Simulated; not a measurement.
## Single-point calculation, with input and output: C2H6BI

System: C2H6BI.
Method: RKS LC-wPBE/def2-TZVPP.

The geometry comes from this level: PBE0-D4/def2-TZVP.

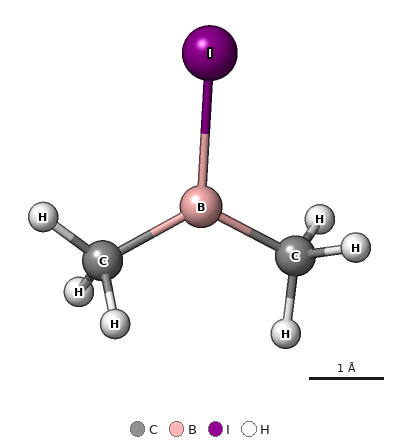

Figure 1. The input geometry (ball-and-stick view, seen at a tilt).

**Input**
```yaml
crystal:
  periodic: [false, false, false]
  atoms:
    - {symbol: C, position_ang: [-0.423619, 1.193464, -0.605127]}
    - {symbol: B, position_ang: [-0.272032, -0.311243, -0.250107]}
    - {symbol: C, position_ang: [0.707181, -0.862073, 0.827525]}
    - {symbol: I, position_ang: [-1.487762, -1.752041, -1.294052]}
    - {symbol: H, position_ang: [-1.134626, 1.427786, -1.395195]}
    - {symbol: H, position_ang: [-0.712214, 1.738579, 0.303161]}
    - {symbol: H, position_ang: [0.559890, 1.596440, -0.878235]}
    - {symbol: H, position_ang: [1.292916, -0.077618, 1.313054]}
    - {symbol: H, position_ang: [0.157687, -1.414855, 1.596688]}
    - {symbol: H, position_ang: [1.395676, -1.589441, 0.384988]}
basis:
  gaussian: {orbitals: def2-TZVPP}
hamiltonian: {xc: {name: LC-wPBE}}
output: {orbitals: {seedname: orbitals}}
```

Hardware: 4 threads of Arm Neoverse V1, 23 GiB of memory available, shared host.

Run as:
```bash
dft run in.yaml --threads 4 --pin off --events-out ev --progress --plain --max-ram 10444MiB
```

**What the program printed**
```
Functional definition: LC-wPBE
  name "LC-wPBE"
  cite "Vydrov & Scuseria, J. Chem. Phys. 125, 234109 (2006) doi:10.1063/1.2409292"
  cite "Heyd & Scuseria, J. Chem. Phys. 120, 7274 (2004) doi:10.1063/1.1668634"
  cite "Ernzerhof & Perdew, J. Chem. Phys. 109, 3313 (1998) doi:10.1063/1.476928"
  cite "Perdew, Burke & Ernzerhof, Phys. Rev. Lett. 77, 3865 (1996) doi:10.1103/PhysRevLett.77.3865"
  parent pbe
  parameter omega = 0.4/bohr
  exchange = pbe_x_sr(omega) + exact_x_lr(omega)
  correlation = pbe_c
1250 factors; their error is unknown
414 factors; integrals over basis functions are off by at most 4.9e-5 eV
mean field evaluation 1: about -10946.3880 eV, gradient 4.4e1 eV
mean field evaluation 2: about -10948.8527 eV, gradient 2.9e1 eV
mean field evaluation 4: about -10950.6700 eV, gradient 1.8e0 eV
mean field evaluation 8: about -10950.6814 eV, gradient 1.1e-1 eV
mean field evaluation 16: about -10950.6533 eV, gradient 2.8e-4 eV
mean field -10950.65334769 eV, -402.4290879080 hartree, gradient 4.0e-5 eV, S^2 0.000000; 0 other end points of the search recorded, 0 dependent functions left out
reference -10950.65334769 eV, -402.4290879082 hartree; 24, 24 occupied and 203, 203 virtual orbitals, 1250 factors
Total energy: -10950.65334769 eV, -402.4290879082 hartree
```

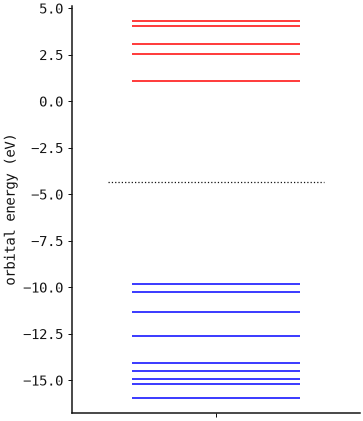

Figure 2. Orbital energies near the frontier; the dotted line parts filled from empty levels, and levels within 0.02 eV of each other stand side by side. Highest filled −9.81 eV, lowest empty 1.09 eV, 10.90 eV apart.

**Key numbers**

- outcome: converged
- total energy: −10950.6533 eV
- SCF solution under orbital rotations: stable
- HOMO: −9.81 eV
- LUMO: 1.09 eV
- wall time: 2.2 s (CPU time 7.9 s)
- peak memory: 0.37 GiB
